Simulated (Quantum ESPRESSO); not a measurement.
# Magnetic state of GdCu from several starts

Wanted: the moments of GdCu and the energy of each order that was tried.

Program: Quantum ESPRESSO 7.5. Level of theory: PBE with U = 7.5 eV on Gd f (atomic projectors); plane waves with SSSP 1.3 efficiency PBE potentials, no spin-orbit coupling. Results are calculated unless marked as measured.

## (1) Starting point

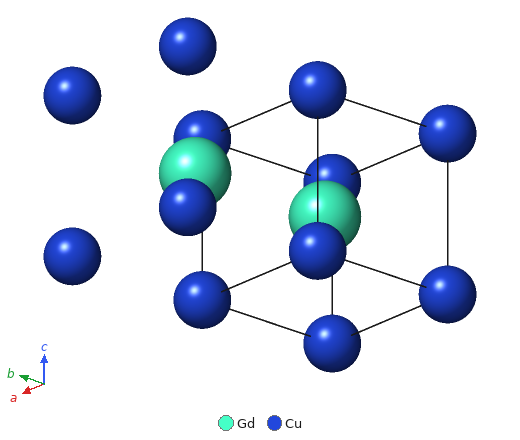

Start, viewed from a free direction; gadolinium teal, copper blue. 1×2×1 cells are drawn. Some periodic images of atoms are drawn too.

Coordinates:

```cif
data_structure
_symmetry_space_group_name_H-M 'P 1'
_symmetry_Int_Tables_number 1
_cell_length_a 3.5020
_cell_length_b 3.5020
_cell_length_c 3.5020
_cell_angle_alpha 90.000
_cell_angle_beta 90.000
_cell_angle_gamma 90.000
_cell_volume 42.95
loop_
_atom_site_label
_atom_site_type_symbol
_atom_site_fract_x
_atom_site_fract_y
_atom_site_fract_z
_atom_site_occupancy
Gd1 Gd 0.50000 0.50000 0.50000 1
Cu2 Cu 0.00000 0.00000 0.00000 1
```

The cell comes from the Crystallography Open Database.

## (2) Run 1, typed as ferro +

The signs are those of the starting moments on the seeded atoms, the atoms that are given a moment.

File pw.in:

```
&CONTROL
  calculation = 'scf'
  prefix = 'pwscf'
  outdir = './tmp'
  pseudo_dir = './pseudo'
  disk_io = 'nowf'
/
&SYSTEM
  ibrav = 0
  celldm(1) = 8
  nat = 2
  ntyp = 2
  ecutwfc = 55
  ecutrho = 440
  nbnd = 25
  occupations = 'smearing'
  smearing = 'fd'
  degauss = 0.00999582
  nspin = 2
  starting_magnetization(1) = 0.3889
  starting_magnetization(2) = 0
/
&ELECTRONS
  conv_thr = 4d-09
  electron_maxstep = 150
  mixing_beta = 0.3
/
ATOMIC_SPECIES
Gd    157.2500 Gd.paw.z_18.atompaw.wentzcovitch.v1.2.upf
Cu     63.5460 Cu.paw.z_11.ld1.psl.v1.0.0-low.upf
CELL_PARAMETERS alat
   0.8272276110549    0.0000000000000    0.0000000000000
   0.0000000000000    0.8272276110549    0.0000000000000
   0.0000000000000    0.0000000000000    0.8272276110549
ATOMIC_POSITIONS crystal
Gd      0.5000000000    0.5000000000    0.5000000000
Cu      0.0000000000    0.0000000000    0.0000000000
K_POINTS automatic
8 8 8 0 0 0
HUBBARD {atomic}
U Gd-4f 7.5000
```

Run with:

```
OMP_NUM_THREADS=1 mpirun -n 4 pw.x -nk 4 -in pw.in > pw.out
```

The program printed:

```text
Program PWSCF v.7.5 starts

     file Gd.paw.z_18.atompaw.wentzcovitch.v1.2.upf: wavefunction(s)  6S 0P 5D 0D 4F 0F renormalized
     file Cu.paw.z_11.ld1.psl.v1.0.0-low.upf: wavefunction(s)  4S 3D renormalized
     Message from routine setup:
     using ibrav=0 with symmetry is DISCOURAGED, use correct ibrav instead

     K-points division:     npool     =       4
     Subspace diagonalization in iterative solution of the eigenvalue problem:

     G-vector sticks info
     --------------------
     sticks:   dense  smooth     PW     G-vecs:    dense   smooth      PW
     Sum        1541     769    241                45145    15967    2777

     Using Slab Decomposition

     bravais-lattice index     =            0
     lattice parameter (alat)  =       8.0000  a.u.
     unit-cell volume          =     289.8311 (a.u.)^3
     number of atoms/cell      =            2
     number of atomic types    =            2
     number of electrons       =        29.00
     number of Kohn-Sham states=           25
     kinetic-energy cutoff     =      55.0000  Ry
     charge density cutoff     =     440.0000  Ry
     scf convergence threshold =      4.0E-09
     mixing beta               =       0.3000
     number of iterations used =            8  plain     mixing
     Exchange-correlation= SLA  PW   PBX  PBC
                           (   1   4   3   4   0   0   0)
     Hubbard projectors: atomic
     Hubbard parameters of DFT+U (Dudarev formulation) in eV:
     U(Gd-4f) =  7.5000

     Internal variables: lda_plus_u =T, lda_plus_u_kind = 0

     Internal variables: orbital_resolved =F, hub_pot_fix =F, apply_U = F

     celldm(1)=   8.000000  celldm(2)=   0.000000  celldm(3)=   0.000000
     celldm(4)=   0.000000  celldm(5)=   0.000000  celldm(6)=   0.000000

     crystal axes: (cart. coord. in units of alat)
               a(1) = (   0.827228   0.000000   0.000000 )
               a(2) = (   0.000000   0.827228   0.000000 )
               a(3) = (   0.000000   0.000000   0.827228 )

     reciprocal axes: (cart. coord. in units 2 pi/alat)
               b(1) = (  1.208857  0.000000  0.000000 )
               b(2) = (  0.000000  1.208857  0.000000 )
               b(3) = (  0.000000  0.000000  1.208857 )

     PseudoPot. # 1 for Gd read from file:
     Gd.paw.z_18.atompaw.wentzcovitch.v1.2.upf
     Pseudo is Projector augmented-wave + core cor, Zval = 18.0
     Generated using ATOMPAW code
     Shape of augmentation charge: BESSEL
     Using radial grid of 1110 points,  8 beta functions with:
                l(1) =   0
                l(2) =   0
                l(3) =   1
                l(4) =   1
                l(5) =   2
                l(6) =   2
                l(7) =   3
                l(8) =   3
     Q(r) pseudized with 0 coefficients

     PseudoPot. # 2 for Cu read from file:
     Cu.paw.z_11.ld1.psl.v1.0.0-low.upf
     Pseudo is Projector augmented-wave + core cor, Zval = 11.0
     Generated using &quot;atomic&quot; code by A. Dal Corso  v.6.3MaX
     Shape of augmentation charge: PSQ
     Using radial grid of 1199 points,  6 beta functions with:
                l(1) =   0
                l(2) =   0
                l(3) =   1
                l(4) =   1
                l(5) =   2
                l(6) =   2
     Q(r) pseudized with 0 coefficients

     atomic species   valence    mass     pseudopotential
     Gd               18.00   157.25000     Gd( 1.00)
     Cu               11.00    63.54600     Cu( 1.00)

     Starting magnetic structure
     atomic species   magnetization
     Gd              0.389
     Cu              0.000

     48 Sym. Ops., with inversion, found

   Cartesian axes

     site n.     atom                  positions (alat units)
         1        Gd     tau(   1) = (   0.4136138   0.4136138   0.4136138  )
         2        Cu     tau(   2) = (   0.0000000   0.0000000   0.0000000  )

     number of k points=    35  Fermi-Dirac smearing, width (Ry)=  0.0100
                       cart. coord. in units 2pi/alat
        k(    1) = (   0.0000000   0.0000000   0.0000000), wk =   0.0019531
        k(    2) = (   0.0000000   0.0000000   0.1511071), wk =   0.0117188
        k(    3) = (   0.0000000   0.0000000   0.3022143), wk =   0.0117188
        k(    4) = (   0.0000000   0.0000000   0.4533214), wk =   0.0117188
        k(    5) = (   0.0000000   0.0000000  -0.6044286), wk =   0.0058594
        [... 30 further k-points ...]

     Dense  grid:    45145 G-vectors     FFT dimensions: (  45,  45,  45)

     Smooth grid:    15967 G-vectors     FFT dimensions: (  32,  32,  32)

     Generating pointlists ...
     new r_m :   0.2955 (alat units)  2.3641 (a.u.) for type    1
     new r_m :   0.2955 (alat units)  2.3641 (a.u.) for type    2

     Initial potential from superposition of free atoms

     starting charge      28.9946, renormalised to      29.0000

     STARTING HUBBARD OCCUPATIONS:

     =================== HUBBARD OCCUPATIONS ===================
     ------------------------ ATOM    1 ------------------------
     Tr[ns(  1)] (up, down, total) =   7.00000  0.00000  7.00000
     Atomic magnetic moment for atom   1 =   7.00000
     [... lines left out ...]
     Number of occupied Hubbard levels =    7.0000

     Atomic wfc used for Hubbard projectors are NOT orthogonalized

     Starting wfcs are   41 randomized atomic wfcs
     Checking if some PAW data can be deallocated...

     Self-consistent Calculation

     iteration #  1     ecut=    55.00 Ry     beta= 0.30
     Davidson diagonalization with overlap
     ethr =  1.00E-02,  avg # of iterations =  3.4

     =================== HUBBARD OCCUPATIONS ===================
     ------------------------ ATOM    1 ------------------------
     Tr[ns(  1)] (up, down, total) =   7.00132  0.01702  7.01834
     Atomic magnetic moment for atom   1 =   6.98430
     [... lines left out ...]
     Number of occupied Hubbard levels =    7.0183

     total energy              =    -896.96914082 Ry
     estimated scf accuracy    <       0.30820645 Ry

     total magnetization       =     7.96 Bohr mag/cell
     absolute magnetization    =     8.03 Bohr mag/cell

     iteration #  2     ecut=    55.00 Ry     beta= 0.30
     Davidson diagonalization with overlap
     ethr =  1.06E-03,  avg # of iterations =  1.8

     total energy              =    -897.03430224 Ry
     estimated scf accuracy    <       0.16950346 Ry

     total magnetization       =     7.88 Bohr mag/cell
     absolute magnetization    =     7.91 Bohr mag/cell

     iteration #  3     ecut=    55.00 Ry     beta= 0.30
     Davidson diagonalization with overlap
     ethr =  5.84E-04,  avg # of iterations =  1.5

     total energy              =    -897.11158358 Ry
     estimated scf accuracy    <       0.08651450 Ry

     total magnetization       =     7.84 Bohr mag/cell
     absolute magnetization    =     7.89 Bohr mag/cell

     [... further iterations left out ...]

     iteration #  9     ecut=    55.00 Ry     beta= 0.30
     Davidson diagonalization with overlap
     ethr =  1.74E-08,  avg # of iterations =  2.2

     total energy              =    -897.11871964 Ry
     estimated scf accuracy    <       0.00000009 Ry

     total magnetization       =     7.43 Bohr mag/cell
     absolute magnetization    =     7.45 Bohr mag/cell

     iteration # 10     ecut=    55.00 Ry     beta= 0.30
     Davidson diagonalization with overlap
     ethr =  3.01E-10,  avg # of iterations =  3.9

     total energy              =    -897.11871978 Ry
     estimated scf accuracy    <       0.00000001 Ry

     total magnetization       =     7.43 Bohr mag/cell
     absolute magnetization    =     7.45 Bohr mag/cell

     iteration # 11     ecut=    55.00 Ry     beta= 0.30
     Davidson diagonalization with overlap
     ethr =  3.47E-11,  avg # of iterations =  3.5

     total energy              =    -897.11871983 Ry
     estimated scf accuracy    <       0.00000003 Ry

     total magnetization       =     7.42 Bohr mag/cell
     absolute magnetization    =     7.44 Bohr mag/cell

     iteration # 12     ecut=    55.00 Ry     beta= 0.30
     Davidson diagonalization with overlap
     ethr =  3.47E-11,  avg # of iterations =  2.2

     Magnetic moment per site  (integrated on atomic sphere of radius R)
     atom   1 (R=0.296)  charge= 15.6215  magn=  7.1755
     atom   2 (R=0.296)  charge= 10.5861  magn=  0.0168

     End of self-consistent calculation

     =================== HUBBARD OCCUPATIONS ===================
     ------------------------ ATOM    1 ------------------------
     Tr[ns(  1)] (up, down, total) =   7.00312  0.01541  7.01853
     Atomic magnetic moment for atom   1 =   6.98771
     [... lines left out ...]
     Number of occupied Hubbard levels =    7.0185

     [... lines left out ...]
     the Fermi energy is    13.0486 ev

!    total energy              =    -897.11871984 Ry
     total all-electron energy =     -3993.998486 Ry
     estimated scf accuracy    <          1.1E-09 Ry
     smearing contrib. (-TS)   =      -0.00760843 Ry
     internal energy E=F+TS    =    -897.11111142 Ry

     The total energy is F=E-TS. E is the sum of the following terms:
     one-electron contribution =    -126.98930795 Ry
     hartree contribution      =      92.29868899 Ry
     xc contribution           =     -68.19335606 Ry
     ewald contribution        =    -238.77406916 Ry
     Hubbard energy            =       0.00337772 Ry
     one-center paw contrib.   =    -555.45644495 Ry

     total magnetization       =     7.42 Bohr mag/cell
     absolute magnetization    =     7.45 Bohr mag/cell

     convergence has been achieved in  12 iterations

=------------------------------------------------------------------------------=
   JOB DONE.
=------------------------------------------------------------------------------=
```

It took 24 s on 4 MPI ranks of Intel Xeon Platinum 8488C (Sapphire Rapids), shared host; peak memory 0.95 GiB.

Spin moment in the atom's sphere by atom:

| atom | spin moment in the atom's sphere (μB) |
| --- | --- |
| Gd1 | 7.18 |
| Cu2 | 0.02 |

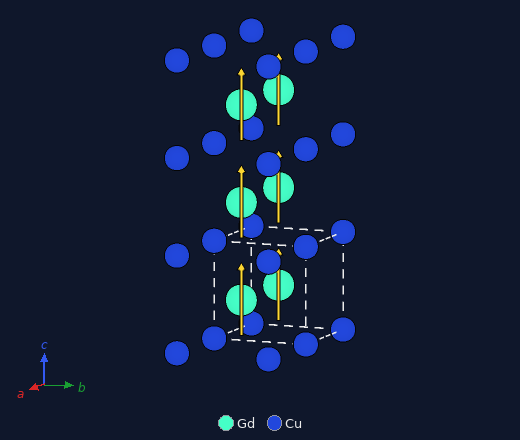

Spin moment in the atom's sphere as arrows, the longest 7.18 μB. Up and down stand for the sign. Arrows give size and sign along the axis of quantisation, drawn up and down the page. 2×1×3 cells are drawn. Some periodic images of atoms are drawn too.

Read from the output:

* smearing term TS: 0.1035 eV
* magnetization: 7.425 μB
* absolute magnetization: 7.445 μB
* final state: ferromagnetic

[end of part 1 of 3]

[Logs and program files are shortened in this print: banners, set-up blocks, solver, clock and traceback lines can be left out without a mark of their own.]

[Logs are printed without paths, hosts, clocks, repeated set-up lines and the standing remarks that a program may print on its own settings, such as how far it seeks lower states.]

[Hosts, paths, dates, database ids (printed as entryN), source tags and the programs' standing remarks are cut or masked in the printed files.]

[Where a cell is said to come from a database of computed structures, the database is the Materials Project.]
